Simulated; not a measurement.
# Magnetic state of FeP from several starts

A self-consistent run ends on one state, which hangs on the start. Several orders of FeP are therefore started and their energies compared.

Method: LDA; plane-wave spin-polarised DFT, collinear, default PAW files, self-consistent single point.

**What experiment says.**

“Anisotropic hyperfine interactions in FeP studied by 57Fe Mossbauer spectroscopy and 31P NMR” (2015, arxiv:1509.06953) quotes from earlier work for FeP, MnP-type orthorhombic, helimagnetic (earlier literature work): moment (Fe2 moment in the two-site helical model) 0.46 μB [literature value from one of two magnetic models that the neutron data could not …].

## 1. Set-up

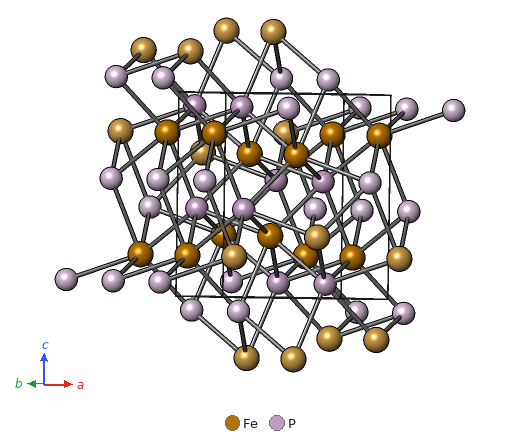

Start, viewed slightly off an axis; iron orange, phosphorus pink. 1×2×1 cells are drawn. Some periodic images of atoms are drawn too.

## 2. Start 1: ferro ++++

The density is converged from the given moments; the state reached depends on that start.

All moments start parallel, the simplest order.

input.yaml

```yaml
crystal:
  lattice:
    - [5.187, 0.0, 0.0]
    - [0.0, 3.093, 0.0]
    - [0.0, 0.0, 5.793]
  atoms:
    - { symbol: Fe, position: [0.995, 0.75, 0.2], spin: 2.8 }
    - { symbol: Fe, position: [0.005, 0.25, 0.8], spin: 2.8 }
    - { symbol: Fe, position: [0.505, 0.25, 0.7], spin: 2.8 }
    - { symbol: Fe, position: [0.495, 0.75, 0.3], spin: 2.8 }
    - { symbol: P, position: [0.81, 0.75, 0.57] }
    - { symbol: P, position: [0.19, 0.25, 0.43] }
    - { symbol: P, position: [0.69, 0.25, 0.07] }
    - { symbol: P, position: [0.31, 0.75, 0.93] }
magnetization:
  spin_polarized: true
kpoints:
  mp_grid: { grid: [10, 14, 8] }
hamiltonian:
  xc: lda
scf:
  occupations: { method: fermi_dirac, width: 0.05 }
  lower_state_search: "off"
checkpoint:
  write: ground.run
  compress: false
  write_wavefunctions: false
  write_every: 100000
```

Launch:

```bash
> dft run input.yaml --threads 4 --pin off --max-ram 8192MiB --backend cpu --events-out ev --progress --plain --runs-dir out
```

Then come: start 2: antiferro +−+−; run 3 (antiferro +−−+); run 4 (antiferro q=(0,0,1/2) +−−++−+−); order 5, typed as antiferro q=(0,0,1/2) +−+−+−−+; start 6: antiferro ++−−; energies of the orders. Settings of the main run: cutoff 420 eV, 10×14×8 k-mesh, Fermi-Dirac occupations, smearing width 0.05 eV, search for lower states off, start orbitals atoms, PAW set soft 2.

Q: Predict the largest site moment in that state.

Opposed moments of equal size cancel, so the cell has no net moment. Symmetry leaves 2 kinds of site among the 8 atoms, and equivalent atoms carry values of equal size. Of the runs that finished, the antiferromagnetic state from the start «antiferro +−+−» lies lowest, with moments up to 0.582 μB, 0.79 meV a magnetic atom below the next, another antiferromagnetic state.

```
lowest state found                : antiferromagnetic (started as antiferro +−+−)
largest site moment in that state : 0.582 μB
net moment a cell in that state   : 0 μB
next state                        : antiferromagnetic, 0.787 meV a magnetic atom higher
```

The two lowest states lie so close that the mesh, the functional or spin–orbit coupling could swap them. These are free energies at a smearing of 0.05 eV.

Computed beside measured:

| quantity | measured | LDA |
| --- | --- | --- |
| moment (Fe) (μB) | 0.46 | 0.58 (+26.5 %) |

Measured values from arxiv:1509.06953 (2015).

**Verdict.** The moment is off by +26.5 %. No cell relaxation is part of this session.

[Logs and program files are shortened in this print: banners, set-up blocks, solver, clock and traceback lines can be left out without a mark of their own.]

Measured cost of this study's runs, whether or not they are used above (SCF, LDA, spin-polarised, FeP, cutoff 420 eV), all on 4 threads of Arm Neoverse V2, shared host:

| atoms | k-mesh | runs | wall time |
| --- | --- | --- | --- |
| 8 | 10×14×8 | 4 | 65 s to 2.1 min each |
| 16 | 10×14×4 | 2 | 2.6 to 2.9 min each |

[Logs are printed without paths, hosts, clocks, repeated set-up lines and the standing remarks that a program may print on its own settings, such as how far it seeks lower states.]

[Hosts, paths, dates, database ids (printed as entryN), source tags and the programs' standing remarks are cut or masked in the printed files.]

[Where a cell is said to come from a database of computed structures, the database is the Materials Project.]
